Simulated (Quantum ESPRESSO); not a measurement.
# Bilayer T-TiS2: surface electronic structure, part 5 of 9

Aim: the bands that angle-resolved photoemission would see on bilayer T-TiS2, and the vacuum level.

Quantum ESPRESSO 7.5; DFT, PBE, plane waves, ultrasoft GBRV pseudopotentials, scalar-relativistic.

So far. Step 2 (The crystal that the slab is cut from: self-consistent …): The run ends at a pressure of 0.57 GPa, with forces up to 0.13 eV/Å. Step 4 (Projected DOS and spectra): The DOS rests on a finite mesh, so a small value at the Fermi level is uncertain. At the Fermi level the DOS is 0.49 states/eV a cell, a small value.

## Step 6: Self-consistent run

The self-consistent run comes first.

Contents of scf.in:

```
&control
  calculation = 'scf'
  prefix = 'pes'
  outdir = './tmp'
  pseudo_dir = './pp'
  tprnfor = .true.
/
&system
  ibrav = 0
  nat = 6
  ntyp = 2
  ecutwfc = 40.0
  ecutrho = 200.0
  occupations = 'smearing'
  nbnd = 32
  smearing = 'fd'
  degauss = 0.00367
/
&electrons
  conv_thr = 6e-09
  mixing_beta = 0.3
  electron_maxstep = 120
  mixing_mode = 'local-TF'
/
ATOMIC_SPECIES
S 32.0600 s_pbe_v1.4.uspp.F.UPF
Ti 47.8670 ti_pbe_v1.4.uspp.F.UPF
CELL_PARAMETERS angstrom
 3.425741900 0.000000000 0.000000000
 -1.712870950 2.966778130 0.000000000
 0.000000000 0.000000000 23.878948940
ATOMIC_POSITIONS crystal
S 0.666666670 0.333333330 0.675354620
Ti 0.333333330 0.666666670 0.616337610
S 0.000000000 0.000000000 0.557637420
S 0.666666670 0.333333330 0.442318590
Ti 0.333333330 0.666666670 0.383602180
S 0.000000000 0.000000000 0.324600580
K_POINTS automatic
12 12 1 0 0 0
```

Started as:

```
> OMP_NUM_THREADS=1 mpirun -n 8 pw.x -nk 8 -in scf.in > scf.out
```

What it wrote:

```text
[banner, memory and clock lines left out]
Program PWSCF v.7.5 starts

          URL

     Message from routine setup:
     using ibrav=0 with symmetry is DISCOURAGED, use correct ibrav instead

     G-vector sticks info

     bravais-lattice index     =            0
     lattice parameter (alat)  =       6.4737  a.u.
     unit-cell volume          =    1637.7647 (a.u.)^3
     number of atoms/cell      =            6
     number of atomic types    =            2
     number of electrons       =        48.00
     number of Kohn-Sham states=           32
     kinetic-energy cutoff     =      40.0000  Ry
     charge density cutoff     =     200.0000  Ry
     scf convergence threshold =      6.0E-09
     mixing beta               =       0.3000
     number of iterations used =            8  local-TF  mixing
     Exchange-correlation=  SLA  PW   PBX  PBC
                           (   1   4   3   4   0   0   0)

     celldm(1)=   6.473714  celldm(2)=   0.000000  celldm(3)=   0.000000
     celldm(4)=   0.000000  celldm(5)=   0.000000  celldm(6)=   0.000000

     crystal axes: (cart. coord. in units of alat)
               a(1) = (   1.000000   0.000000   0.000000 )
               a(2) = (  -0.500000   0.866025   0.000000 )
               a(3) = (   0.000000   0.000000   6.970446 )

     reciprocal axes: (cart. coord. in units 2 pi/alat)
               b(1) = (  1.000000  0.577351 -0.000000 )
               b(2) = (  0.000000  1.154701  0.000000 )
               b(3) = (  0.000000 -0.000000  0.143463 )

     PseudoPot. # 1 for S  read from file:
     ./pp/s_pbe_v1.4.uspp.F.UPF
     Pseudo is Ultrasoft + core correction, Zval =  6.0
     Generated by new atomic code, or converted to UPF format
     Using radial grid of  907 points,  6 beta functions with:
                l(1) =   0
                l(2) =   0
                l(3) =   1
                l(4) =   1
                l(5) =   2
                l(6) =   2
     Q(r) pseudized with  8 coefficients,  rinner =    1.300   1.300   1.300
                                                       1.300   1.300

     PseudoPot. # 2 for Ti read from file:
     ./pp/ti_pbe_v1.4.uspp.F.UPF
     Pseudo is Ultrasoft + core correction, Zval = 12.0
     Generated by new atomic code, or converted to UPF format
     Using radial grid of  851 points,  6 beta functions with:
                l(1) =   0
                l(2) =   0
                l(3) =   1
                l(4) =   1
                l(5) =   2
                l(6) =   2
     Q(r) pseudized with  6 coefficients,  rinner =    1.000   1.000   1.000
                                                       1.000   1.000

     atomic species   valence    mass     pseudopotential
     S                 6.00    32.06000     S ( 1.00)
     Ti               12.00    47.86700     Ti( 1.00)

      6 Sym. Ops. (no inversion) found

   Cartesian axes

     site n.     atom                  positions (alat units)
         1        S      tau(   1) = (   0.5000000   0.2886750   4.7075229  )
         2        Ti     tau(   2) = (  -0.0000000   0.5773500   4.2961480  )
         3        S      tau(   3) = (   0.0000000   0.0000000   3.8869815  )
         4        S      tau(   4) = (   0.5000000   0.2886750   3.0831578  )
         5        Ti     tau(   5) = (  -0.0000000   0.5773500   2.6738783  )
         6        S      tau(   6) = (   0.0000000   0.0000000   2.2626108  )

     number of k points=    19  Fermi-Dirac smearing, width (Ry)=  0.0037
                       cart. coord. in units 2pi/alat
        k(    1) = (   0.0000000   0.0000000   0.0000000), wk =   0.0138889
        k(    2) = (   0.0000000   0.0962251   0.0000000), wk =   0.0833333
        k(    3) = (   0.0000000   0.1924502   0.0000000), wk =   0.0833333
        k(    4) = (   0.0000000   0.2886753   0.0000000), wk =   0.0833333
        k(    5) = (   0.0000000   0.3849004   0.0000000), wk =   0.0833333
        k(    6) = (   0.0000000   0.4811254   0.0000000), wk =   0.0833333
        k(    7) = (   0.0000000  -0.5773505   0.0000000), wk =   0.0416667
        k(    8) = (   0.0833333   0.1443376   0.0000000), wk =   0.0833333
        k(    9) = (   0.0833333   0.2405627   0.0000000), wk =   0.1666667
        k(   10) = (   0.0833333   0.3367878   0.0000000), wk =   0.1666667
        k(   11) = (   0.0833333   0.4330129   0.0000000), wk =   0.1666667
        k(   12) = (   0.0833333   0.5292380   0.0000000), wk =   0.1666667
        k(   13) = (   0.1666667   0.2886753   0.0000000), wk =   0.0833333
        k(   14) = (   0.1666667   0.3849004   0.0000000), wk =   0.1666667
        k(   15) = (   0.1666667   0.4811254   0.0000000), wk =   0.1666667
        k(   16) = (   0.1666667   0.5773505   0.0000000), wk =   0.0833333
        k(   17) = (   0.2500000   0.4330129   0.0000000), wk =   0.0833333
        k(   18) = (   0.2500000   0.5292380   0.0000000), wk =   0.1666667
        k(   19) = (   0.3333333   0.5773505   0.0000000), wk =   0.0277778

     Dense  grid:    78473 G-vectors     FFT dimensions: (  30,  30, 216)

     Smooth grid:    55855 G-vectors     FFT dimensions: (  27,  27, 192)

     Check: negative core charge=   -0.000002

     Initial potential from superposition of free atoms

     starting charge      45.9998, renormalised to      48.0000

     negative rho (up, down):  6.118E-03 0.000E+00
     Starting wfcs are   36 randomized atomic wfcs

     per-process dynamical memory:    82.8 Mb

     Self-consistent Calculation

     iteration #  1     ecut=    40.00 Ry     beta= 0.30
     Davidson diagonalization with overlap
     ethr =  1.00E-02,  avg # of iterations =  2.4

     Threshold (ethr) on eigenvalues was too large:
     Diagonalizing with lowered threshold

     Davidson diagonalization with overlap
     ethr =  6.63E-04,  avg # of iterations =  2.0

     negative rho (up, down):  4.957E-03 0.000E+00

     total energy              =    -335.53631662 Ry
     estimated scf accuracy    <       0.40060439 Ry

     iteration #  2     ecut=    40.00 Ry     beta= 0.30
     Davidson diagonalization with overlap
     ethr =  8.35E-04,  avg # of iterations =  1.0

     negative rho (up, down):  3.610E-03 0.000E+00

     total energy              =    -335.45125607 Ry
     estimated scf accuracy    <       0.26553352 Ry

     iteration #  3     ecut=    40.00 Ry     beta= 0.30
     Davidson diagonalization with overlap
     ethr =  5.53E-04,  avg # of iterations =  2.0

     negative rho (up, down):  3.255E-03 0.000E+00

     total energy              =    -335.46251371 Ry
     estimated scf accuracy    <       0.07593924 Ry

[...]
iteration #  9     ecut=    40.00 Ry     beta= 0.30
     Davidson diagonalization with overlap
     ethr =  3.58E-06,  avg # of iterations =  3.4

     negative rho (up, down):  4.677E-03 0.000E+00

     total energy              =    -335.46349363 Ry
     estimated scf accuracy    <       0.00071730 Ry

     iteration # 10     ecut=    40.00 Ry     beta= 0.30
     Davidson diagonalization with overlap
     ethr =  1.49E-06,  avg # of iterations =  5.1

     negative rho (up, down):  6.572E-03 0.000E+00

     total energy              =    -335.46350765 Ry
     estimated scf accuracy    <       0.00150438 Ry

     iteration # 11     ecut=    40.00 Ry     beta= 0.30
     Davidson diagonalization with overlap
     ethr =  1.49E-06,  avg # of iterations =  3.6

     negative rho (up, down):  5.721E-03 0.000E+00

     total energy              =    -335.46371537 Ry
     estimated scf accuracy    <       0.00007718 Ry

     iteration # 12     ecut=    40.00 Ry     beta= 0.30
     Davidson diagonalization with overlap
     ethr =  1.61E-07,  avg # of iterations =  2.2

     negative rho (up, down):  5.373E-03 0.000E+00

     total energy              =    -335.46374380 Ry
     estimated scf accuracy    <       0.00002821 Ry

     iteration # 13     ecut=    40.00 Ry     beta= 0.30
     Davidson diagonalization with overlap
     ethr =  5.88E-08,  avg # of iterations =  2.3

     negative rho (up, down):  5.744E-03 0.000E+00

     total energy              =    -335.46374072 Ry
     estimated scf accuracy    <       0.00003253 Ry

     iteration # 14     ecut=    40.00 Ry     beta= 0.30
     Davidson diagonalization with overlap
     ethr =  5.88E-08,  avg # of iterations =  1.0

     negative rho (up, down):  5.864E-03 0.000E+00

     total energy              =    -335.46373802 Ry
     estimated scf accuracy    <       0.00001048 Ry

     iteration # 15     ecut=    40.00 Ry     beta= 0.30
     Davidson diagonalization with overlap
     ethr =  2.18E-08,  avg # of iterations =  2.7

     negative rho (up, down):  5.813E-03 0.000E+00

     total energy              =    -335.46374038 Ry
     estimated scf accuracy    <       0.00000208 Ry

     iteration # 16     ecut=    40.00 Ry     beta= 0.30
     Davidson diagonalization with overlap
     ethr =  4.33E-09,  avg # of iterations =  2.0

     negative rho (up, down):  5.855E-03 0.000E+00

     total energy              =    -335.46374070 Ry
     estimated scf accuracy    <       0.00000009 Ry

     iteration # 17     ecut=    40.00 Ry     beta= 0.30
     Davidson diagonalization with overlap
     ethr =  1.91E-10,  avg # of iterations =  3.8

     negative rho (up, down):  5.862E-03 0.000E+00

     total energy              =    -335.46374072 Ry
     estimated scf accuracy    <       0.00000003 Ry

     iteration # 18     ecut=    40.00 Ry     beta= 0.30
     Davidson diagonalization with overlap
     ethr =  5.57E-11,  avg # of iterations =  3.5

     negative rho (up, down):  5.858E-03 0.000E+00

     total energy              =    -335.46374072 Ry
     estimated scf accuracy    <       0.00000006 Ry

     iteration # 19     ecut=    40.00 Ry     beta= 0.30
     Davidson diagonalization with overlap
     ethr =  5.57E-11,  avg # of iterations =  2.0

     negative rho (up, down):  5.860E-03 0.000E+00

     End of self-consistent calculation

          k = 0.0000 0.0000 0.0000 (  7075 PWs)   bands (ev):

   -57.0683 -57.0680 -33.2982 -33.2979 -33.2495 -33.2495 -33.2492 -33.2492
   -13.0797 -12.8311 -11.8350 -11.5120  -4.4147  -3.5584  -2.2288  -2.2288
    -2.1993  -2.1993  -1.2282  -0.0128   0.5153   0.5153   0.6229   0.6229
     1.0542   1.0542   1.0654   1.0654   1.6706   2.0254   4.1489   4.1490

          k = 0.0000 0.0962 0.0000 (  7065 PWs)   bands (ev):

   -57.0675 -57.0672 -33.2966 -33.2963 -33.2578 -33.2575 -33.2514 -33.2511
   -12.9998 -12.7526 -11.8050 -11.4935  -4.3263  -3.4874  -2.5072  -2.3838
    -2.2032  -2.1665  -0.9404  -0.1898  -0.0497   0.0921   0.1361   0.2444
     1.2237   1.2354   1.4117   1.4370   1.8107   2.1828   3.8893   4.0363

          k = 0.0000 0.1925 0.0000 (  7037 PWs)   bands (ev):

   -57.0654 -57.0651 -33.2922 -33.2919 -33.2806 -33.2803 -33.2565 -33.2562
   -12.7711 -12.5287 -11.7209 -11.4432  -4.0850  -3.3220  -2.9719  -2.6831
    -2.1430  -2.0879  -1.2934  -1.1431  -0.5723  -0.3491  -0.2272   0.1114
     1.1723   1.2054   1.8254   1.8580   2.0605   2.3929   3.5409   3.6737

          k = 0.0000 0.2887 0.0000 (  7023 PWs)   bands (ev):

   -57.0626 -57.0623 -33.3117 -33.3114 -33.2859 -33.2855 -33.2636 -33.2633
   -12.4284 -12.1976 -11.5994 -11.3758  -3.8428  -3.3401  -3.2255  -2.8645
    -2.3493  -2.1138  -2.0977  -2.0175  -0.7055  -0.6070  -0.5685  -0.1331
     0.9961   1.0757   2.0401   2.0940   2.2362   2.4938   3.4533   3.8501

          k = 0.0000 0.3849 0.0000 (  7003 PWs)   bands (ev):

[...]
k = 0.0000 0.4811 0.0000 (  6982 PWs)   bands (ev):

[...]
k = 0.0000-0.5774 0.0000 (  6942 PWs)   bands (ev):

[...]
k = 0.0833 0.1443 0.0000 (  7049 PWs)   bands (ev):

[...]
k = 0.0833 0.2406 0.0000 (  7028 PWs)   bands (ev):

[...]
k = 0.0833 0.3368 0.0000 (  7014 PWs)   bands (ev):

[...]
k = 0.0833 0.4330 0.0000 (  6977 PWs)   bands (ev):

[...]
k = 0.0833 0.5292 0.0000 (  6952 PWs)   bands (ev):

[...]
k = 0.1667 0.2887 0.0000 (  7021 PWs)   bands (ev):

[...]
k = 0.1667 0.3849 0.0000 (  6987 PWs)   bands (ev):

[...]
k = 0.1667 0.4811 0.0000 (  6968 PWs)   bands (ev):

[...]
k = 0.1667 0.5774 0.0000 (  6978 PWs)   bands (ev):

[...]
k = 0.2500 0.4330 0.0000 (  6969 PWs)   bands (ev):

[...]
k = 0.2500 0.5292 0.0000 (  6992 PWs)   bands (ev):

   -57.0559 -57.0557 -33.3503 -33.3500 -33.3145 -33.3142 -33.2715 -33.2712
   -11.4109 -11.3072 -11.2331 -11.2273  -3.9939  -3.9718  -3.6621  -3.4498
    -2.9552  -2.8260  -2.2127  -2.0812  -1.9679  -1.6797  -1.5523  -1.4228
     1.5943   1.6615   2.0985   2.2091   2.2489   2.3072   3.5179   3.7476

          k = 0.3333 0.5774 0.0000 (  6966 PWs)   bands (ev):

   -57.0556 -57.0553 -33.3350 -33.3348 -33.3347 -33.3344 -33.2707 -33.2704
   -11.3146 -11.3137 -11.1987 -11.1973  -3.7318  -3.7312  -3.5926  -3.4664
    -3.4652  -3.2952  -2.1866  -1.8896  -1.8893  -1.8071  -1.6320  -1.6319
     1.6945   1.7087   2.1365   2.1367   2.3019   2.3022   3.6908   3.6910

     the Fermi energy is     0.6058 ev

!    total energy              =    -335.46374072 Ry
     estimated scf accuracy    <          1.7E-09 Ry
     smearing contrib. (-TS)   =      -0.00035560 Ry
     internal energy E=F+TS    =    -335.46338512 Ry

     The total energy is F=E-TS. E is the sum of the following terms:
     one-electron contribution =   -2064.95382741 Ry
     hartree contribution      =    1035.84381178 Ry
     xc contribution           =     -69.80549382 Ry
     ewald contribution        =     763.45212433 Ry

     convergence has been achieved in  19 iterations

     negative rho (up, down):  5.860E-03 0.000E+00

     Forces acting on atoms (cartesian axes, Ry/au):

     atom    1 type  1   force =     0.00000000   -0.00000000    0.00389290
     atom    2 type  2   force =     0.00000000   -0.00000000    0.00288433
     atom    3 type  1   force =     0.00000000    0.00000000    0.00102167
     atom    4 type  1   force =     0.00000000   -0.00000000   -0.00112632
     atom    5 type  2   force =     0.00000000   -0.00000000   -0.00268563
     atom    6 type  1   force =     0.00000000    0.00000000   -0.00398694

     Total force =     0.006992     Total SCF correction =     0.000134

     XML data file, charge density, pseudopotentials, collected wavefunctions

                                        0.00s GPU  (     208 calls)
```

Wall time 31 s (8 MPI ranks of Arm Neoverse V2, shared host).

This step gave:

```
free energy  : -4564.2167 eV
Fermi energy : 0.6058 eV
```

## Step 7: Planar potential and vacuum level

pp.x writes the bare plus Hartree potential and average.x takes its planar mean, whose flat part in the vacuum is the vacuum level.

Contents of pp.in:

```
&inputpp
  prefix = 'pes'
  outdir = './tmp'
  filplot = 'v.dat'
  plot_num = 11
/
```

Contents of average.in:

```
1
v.dat
1.0
400
3
3.779
```

Started as:

```
> OMP_NUM_THREADS=1 pp.x -in pp.in > pp.out
> OMP_NUM_THREADS=1 average.x < average.in > average.out
```

What it wrote:

```text
[banner, memory and clock lines left out]
Program POST-PROC v.7.5 starts

          URL

     ./tmp/pes.save/

     IMPORTANT: XC functional enforced from input :
     Exchange-correlation= PBE
                           (   1   4   3   4   0   0   0)
     Any further DFT definition will be discarded
     Please, verify this is what you really want

     G-vector sticks info

     Check: negative core charge=   -0.000002

     negative rho (up, down):  5.860E-03 0.000E+00

     Calling punch_plot, plot_num =  11
     Writing data to file  v.dat
     Message from routine chdens:
     namelist plot not found or invalid, exiting
```

Elapsed: 1.9 s, on 1 MPI rank.

The planar mean, electrostatic potential oscillates, so the rows of the table below give means over windows of 2 Å about each position, cut where the curve ends. Its maxima inside the range that stand out by 2 % of the span (Å: eV): 8.4: -5.75, 9.9: -5.91, 11.9: 4.65, 14.0: -5.92, 15.5: -5.74. Its minima: 7.8: -11.1, 9.1: -14.2, 10.5: -11.2, 13.4: -11.2, 14.7: -14.2, 16.1: -11.1.

From the Fermi level. The planar mean, electrostatic potential by z; means over each step:

```tsv
z (Å)	planar mean, electrostatic potential (eV)
0	5.86
2	5.86
4	5.85
6	5.20
8	-7.52
10	-9.66
12	1.62
14	-10.1
16	-6.60
18	5.41
20	5.86
22	5.86
```

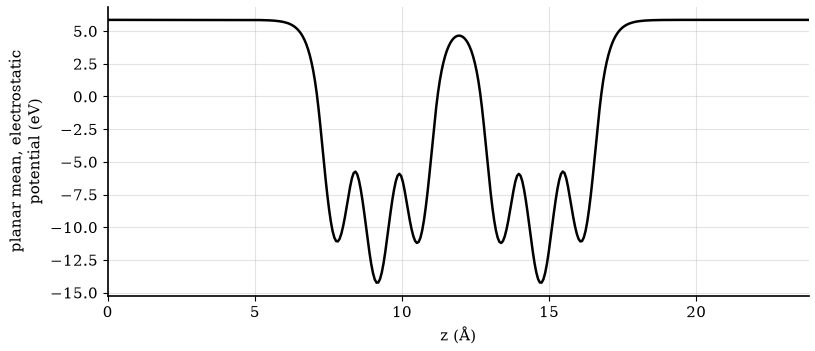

Planar mean, electrostatic potential, plotted against z.

(Continued in part 6 of 9.)

[Logs are printed without paths, hosts, clocks, repeated set-up lines and the standing remarks that a program may print on its own settings, such as how far it seeks lower states.]

[Hosts, paths, dates, database ids (printed as entryN), source tags and the programs' standing remarks are cut or masked in the printed files.]

[Maps of the electrostatic potential energy from the unnamed code leave out the sawtooth potential of an applied field or a dipole correction, so their vacuum need not be flat; work functions include it.]
